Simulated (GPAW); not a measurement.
## LiBr (Fm-3m): refractive index against wavelength

The refractive index of LiBr (Fm-3m) below the direct gap (4.94 eV on the mesh) is read from one computed spectrum, n = √(Re ε).

Cell: a, b, c = 3.890, 3.890, 3.890 Å (primitive vectors), 2 atoms.

Method: GPAW 26.7.0, PBE, RPA, k-mesh 11×11×11, local fields up to 50 eV, Lorentzian half width 0.15 eV.

Launch of the response step: `OMP_NUM_THREADS=1 python df.py`. The run took 89 s, its band step included, on 1 thread of Arm Neoverse V1 (shared host).

```
wavelength (nm)  photon energy E (eV)       n
            850                 1.459  1.7905
            700                 1.771  1.8000
            633                 1.959  1.8069
            532                 2.331  1.8231
            450                 2.755  1.8466
            405                 3.061       ?
            365                 3.397  1.8957
```

In the single-oscillator model n² − 1 = E₀E_d/(E₀² − E²), so 1/(n² − 1) = E₀/E_d − E²/(E₀E_d) is linear in E².

Working, on the rows shown:

| x = E² (eV²) | y = 1/(n² − 1) |
| --- | --- |
| 2.12762 | 0.453332 |
| 3.13716 | 0.446429 |
| 3.83641 | 0.441523 |
| 5.43137 | 0.430349 |
| 7.59115 | 0.41495 |
| 11.5384 | 0.385553 |

Means: x̄ = 5.6104, ȳ = 0.42869. Σ(x − x̄)(y − ȳ) = -0.4357, Σ(x − x̄)² = 60.49. Slope = -0.4357 / 60.49 = -0.007203; intercept = ȳ − slope · x̄ = 0.4691. Turned back into n, the line misses the rows shown by at most 0.00083.

Problem. Fill in the last column of the withheld row.

Solution. At x = 9.3718 the line gives y = 0.4016, that is 1.8682. The run gave 1.8677, so the interpolation is off by 0.00047, 0.4 % of the range in the table.

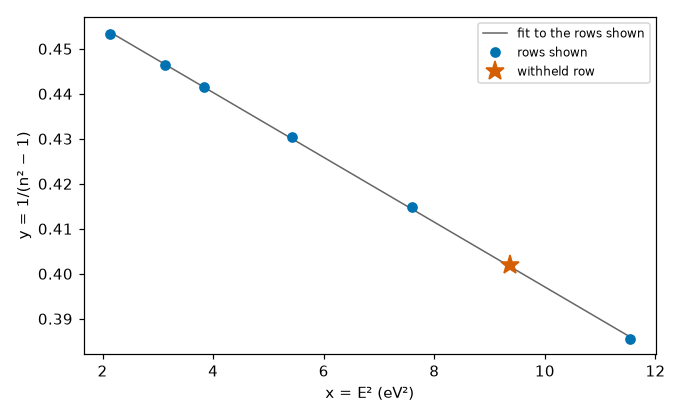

Refitted with all rows, the slope is -0.00719 and the intercept 0.46906. These give E₀ = √(intercept/−slope) = 8.08 eV and E_d = E₀/intercept = 17.2 eV; E₀ is 1.6 times the direct gap. The electronic limit at long wavelengths, without lattice vibrations, is n = √(1 + 1/intercept) = 1.770. Excitons are left out; PBE gaps are as a rule too small. The values come from a sum over the points of one k-mesh and carry its error, which grows as the direct gap shrinks. Spin-orbit coupling is left out.

[Logs are printed without paths, hosts, clocks, repeated set-up lines and the standing remarks that a program may print on its own settings, such as how far it seeks lower states.]
